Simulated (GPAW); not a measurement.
## InP: convergence and level of theory in optics

Aim: to see which settings the spectrum of InP depends on, and what each costs. The cell comes from an older database entry, whose edges can differ from later determinations, mostly by under a per cent.

Method: DFT, PBE, plane-wave PAW (GPAW data sets), scalar-relativistic, RPA, optical limit, in GPAW 26.7.0.

The database entry behind the starting cell differs from later determinations by our own check (0.1 to 0.3 % short, probably kX units), so it need not match the best structure at ambient conditions.

**1. Starting point**

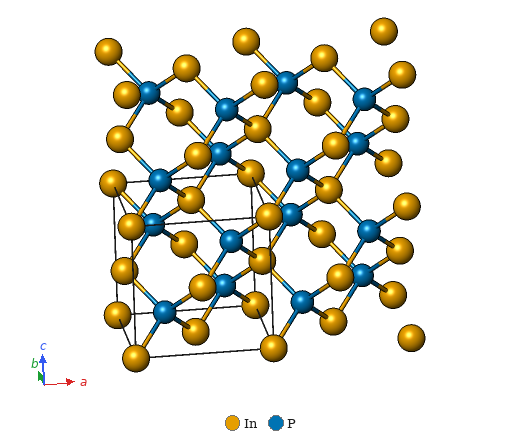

Start, viewed slightly off an axis; indium orange, phosphorus blue. 2×1×2 cells are drawn. This picture shows the conventional cell, with its axes. Bonds to atoms that aren't drawn are left out. Some periodic images of atoms are drawn too.

Structure file:

```xyz
2
Lattice="0.0000 2.9305 2.9305 2.9305 0.0000 2.9305 2.9305 2.9305 0.0000" Properties=species:S:1:pos:R:3 pbc="T T T"
In    0.0000    0.0000    0.0000
P     4.3957    4.3957    4.3957
```

**2. Bands for the response**

The response needs many more empty bands than the density does.

This step: DFT, PBE, plane-wave PAW (GPAW data sets), scalar-relativistic, bands at fixed density (GPAW 26.7.0).

nscf.py reads:

```python
from ase.dft.bandgap import bandgap
from gpaw import GPAW, FermiDirac

calc = GPAW('gs.gpw').fixed_density(kpts={'size': (12, 12, 12), 'gamma': True}, nbands=44, convergence={'bands': 38},
                                    occupations=FermiDirac(0.001), txt='nscf.txt')
print('gap (eV)', bandgap(calc, output=None)[0])
print('direct gap (eV)', bandgap(calc, direct=True, output=None)[0])
print('top band over the Fermi level (eV)', min(calc.get_eigenvalues(kpt=k)[37] for k in range(len(calc.get_ibz_k_points()))) - calc.get_fermi_level())
calc.write('full.gpw', mode='all')
```

Started as:

```sh
> OMP_NUM_THREADS=1 python nscf.py
```

Numbers of over 12 decimals in the logs are rounded to 6 here.

The program printed:

```text
Diagonalizing LCAO Hamiltonian
Converting LCAO to pw mode
convergence criteria:
- Maximum integral of absolute [eigenst]ate change: 4e-08 eV^2 / valence electron
maximum number of iterations: 150

SCF iterations
|iter     |      energy | eigst |  dens |
|iter:   1||             | +3.73 |       |
|iter:   2||             | +2.25 |       |
|iter:   3||             | +1.28 |       |
[...]
|iter:  13||             | -6.70 |       |
|iter:  14||             | -7.27 |       |
|iter:  15||             | -7.77c|       |
SCF steps: 15
  __  _  _
 | _ |_)|_||  |
 |__||  | ||/\| - 26.7.0

Versions:
  Python: 3.12.14
  ASE:    3.29.0
  Numpy:  2.5.5
  Scipy:  1.18.1
  Libxc:  7.0.0

Input parameters:
  mode=PW(ecut=550.0),
  convergence={'bands': 38},
  gpts=array([24, 24, 24]),
  kpts=MonkhorstPack(size=(12, 12, 12), gamma=True),
  maxiter=150,
  nbands=44,
  occupations=Occupations(name='fermi-dirac', width=0.001, fixmagmom=False),
  parallel={},
  xc=XC(name='PBE')

--- standard output ---
gap (eV) 0.710206
direct gap (eV) 0.710206
top band over the Fermi level (eV) 31.822789
```

It took 2.1 min on 1 thread of Arm Neoverse V1, shared host; peak memory 0.25 GiB.

Numbers from this step:

```
gap on the k-mesh      : 0.7102 eV
direct gap on the mesh : 0.7102 eV
```

**3. Dielectric function, RPA**

Transitions between filled and empty bands, summed over the zone, give the optical response, so mesh, band count and broadening shape it.

The induced potential is part of this response.

This step: DFT, PBE, plane-wave PAW (GPAW data sets), scalar-relativistic, RPA, optical limit (GPAW 26.7.0).

df.py reads:

```python
from gpaw.response.df import DielectricFunction

df = DielectricFunction('full.gpw', frequencies={'type': 'nonlinear', 'domega0': 0.03, 'omega2': 8},
                        ecut=70,
                        eta=0.12,
                        nbands=38,
                        txt='df.txt')
for direction in ['x']:
    df.get_dielectric_function(xc='RPA', direction=direction, filename=f'df_{direction}.csv')
```

Started as:

```sh
> OMP_NUM_THREADS=1 python df.py
```

The program printed:

```text
Using integrator: PointIntegrator
NonLinearFrequencyDescriptor(from 0.000 to 49.845 eV, 465 points)
Nonperiodic BCs:  [False False False]
Using integrator: PointIntegrator
NonLinearFrequencyDescriptor(from 0.000 to 49.845 eV, 465 points)
Nonperiodic BCs:  [False False False]

Calculating chi0 body with:
    Ground state adapter containing:
    Number of spins: 1
    Number of kpoints: 1728
    Number of irreducible kpoints: 72
    Number of completely occupied states: 9
    Number of partially occupied states: 9

    Linear response parametrization:
    q_c: [0.0, 0.0, 0.0]
[...]
Calculating chi0 optical extensions with:
    Ground state adapter containing:
    Number of spins: 1
    Number of kpoints: 1728
    Number of irreducible kpoints: 72
    Number of completely occupied states: 9
    Number of partially occupied states: 9

    Linear response parametrization:
    Number of frequency points: 465
    Planewave cutoff: 70.0
    Number of bands: 38
    Number of planewaves: 59
    Broadening (eta): 0.12
Integrating chi0 head and wings.

Symmetries of q_c:
    Direct symmetries (Uq -> q): 24
    Indirect symmetries (TUq -> q): 24
In total 48 allowed symmetries.

72 groups of equivalent kpoints. 95.833333% reduction.

Integral kind: spectral function wings
```

Elapsed: 17 s, on 1 thread; peak memory 0.3 GiB.

Numbers from this step:

| Property | Result |
| --- | --- |
| electronic dielectric constant ε∞, mean over x, y and z (by symmetry where fewer were run) | 11.00 |

The Im ε, E ∥ x has structure finer than the step of the table below, so its rows give means over 0.5 eV, whole bins alone (the curve runs from 0 to 14.0 eV). Peaks (eV: height): 0.72: 3.41, 2.47: 10.1, 3.10: 11.1, 4.29: 16.9.

Sum at mesh points, not converged in k; values under the direct gap are tails of Lorentzian lines. Table of Im ε, E ∥ x by photon energy; means over each step:

```csv
photon energy (eV),"Im ε, E ∥ x"
0.5,1.38
1.0,1.32
1.5,2.56
2.0,3.91
2.5,8.02
3.0,9.01
3.5,8.19
4.0,12.5
4.5,14.9
5.0,11.2
5.5,7.38
6.0,6.91
6.5,5.91
7.0,3.83
7.5,3.01
8.0,2.60
8.5,2.30
9.0,1.70
9.5,1.45
10.0,1.44
10.5,1.08
11.0,0.852
11.5,0.736
12.0,0.593
12.5,0.524
13.0,0.561
13.5,0.467
```

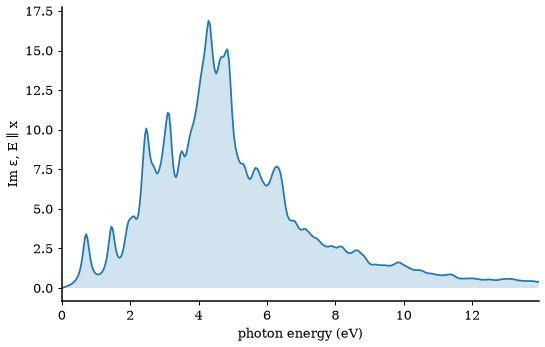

Im ε, E ∥ x, plotted against photon energy.

**4. ALDA kernel with scissors of 2 eV**

ALDA on top of RPA lets exchange and correlation respond too.

This step: DFT, PBE, plane-wave PAW (GPAW data sets), scalar-relativistic, linear-response TDDFT with the ALDA kernel, optical limit (GPAW 26.7.0).

Edit df.py of step 3 so:

```diff
@@ -6,4 +6,5 @@
                         nbands=38,
+                        eshift=2,
                         txt='df.txt')
 for direction in ['x']:
-    df.get_dielectric_function(xc='RPA', direction=direction, filename=f'df_{direction}.csv')
+    df.get_dielectric_function(xc='ALDA', direction=direction, filename=f'df_{direction}.csv')
```

Started as:

```sh
> OMP_NUM_THREADS=1 python df.py
```

The program printed:

```text
Using integrator: PointIntegrator
NonLinearFrequencyDescriptor(from 0.000 to 49.845 eV, 465 points)
Nonperiodic BCs:  [False False False]
Using integrator: PointIntegrator
NonLinearFrequencyDescriptor(from 0.000 to 49.845 eV, 465 points)
Nonperiodic BCs:  [False False False]

Calculating chi0 body with:
    Ground state adapter containing:
    Number of spins: 1
    Number of kpoints: 1728
    Number of irreducible kpoints: 72
    Number of completely occupied states: 9
    Number of partially occupied states: 9

    Linear response parametrization:
    q_c: [0.0, 0.0, 0.0]
[...]
Calculating chi0 optical extensions with:
    Ground state adapter containing:
    Number of spins: 1
    Number of kpoints: 1728
    Number of irreducible kpoints: 72
    Number of completely occupied states: 9
    Number of partially occupied states: 9

    Linear response parametrization:
    Number of frequency points: 465
    Planewave cutoff: 70.0
    Number of bands: 38
    Number of planewaves: 59
    Broadening (eta): 0.12
Integrating chi0 head and wings.

Symmetries of q_c:
    Direct symmetries (Uq -> q): 24
    Indirect symmetries (TUq -> q): 24
In total 48 allowed symmetries.

72 groups of equivalent kpoints. 95.833333% reduction.

Integral kind: spectral function wings
```

It took 18 s on 1 thread; peak memory 0.77 GiB.

Numbers from this step:

| Quantity | Value |
| --- | --- |
| electronic dielectric constant ε∞, mean over x, y and z (by symmetry where fewer were run) | 7.448 |
| main peak of Im epsilon, first axis | 6.286 eV |

The Im ε has structure finer than the step of the table below, so its rows give means over 1 eV, whole bins alone (the curve runs from 0 to 14.0 eV). Peaks (eV: height): base run 0.7: 3.41, 2.5: 10.1, 3.1: 11.1, 4.3: 16.9; ALDA kernel with scissors of 2 eV 2.7: 3.52, 4.5: 11.0, 5.1: 12.1, 6.3: 18.4.

The runs together. Im ε against photon energy; means over each step:

```
photon energy (eV)  base run  ALDA kernel with scissors of 2 eV
                 1      1.92                             0.0650
                 2      4.50                              0.310
                 3      8.47                               2.08
                 4      12.3                               4.96
                 5      11.0                               9.34
                 6      7.07                               13.6
                 7      3.89                               11.2
                 8      2.57                               7.20
                 9      1.79                               3.84
                10      1.37                               2.56
                11     0.886                               1.81
                12     0.590                               1.41
                13     0.531                              0.884
```

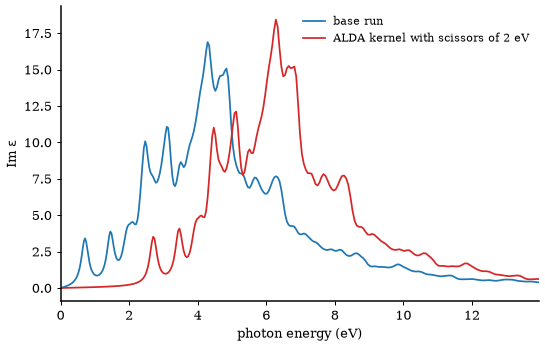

Im ε, plotted against photon energy.

ε∞ goes from 11.0 to 7.45, at about the same cost with the bands' step included (this step alone took 18 s, against 17 s). Kernel and scissors change together here, so their effects are mixed.

**5. Results**

```yaml
electronic_dielectric_constant_eps_infinity_mean_over_x_y_and_z_by_symmetry_where_fewer_were_run_rpa: 11.0
```

**Reading.** ε∞ moves in “ALDA kernel with scissors of 2 eV” (-32 %). On the mesh the gap is 0.71 eV and the least direct gap 0.71 eV. In the base spectrum excitons and phonon-assisted transitions are missing; PBE gaps are as a rule too small, which pulls the onset down and ε∞ up. Spin-orbit coupling is left out although heavy atoms are present. In the base run the sum runs over mesh points 0.15 Å⁻¹ apart with no interpolation, so peaks are partly noise of the mesh; over so small a direct gap single mesh points weigh heavily, so ε∞, n and their changes from run to run can be far off.

[Machine, clock and banner lines and Python warnings are left out of the logs.]

[Logs are printed without paths, hosts, clocks, repeated set-up lines and the standing remarks that a program may print on its own settings, such as how far it seeks lower states.]

[Hosts, paths, dates, database ids (printed as entryN), source tags and the programs' standing remarks are cut or masked in the printed files.]
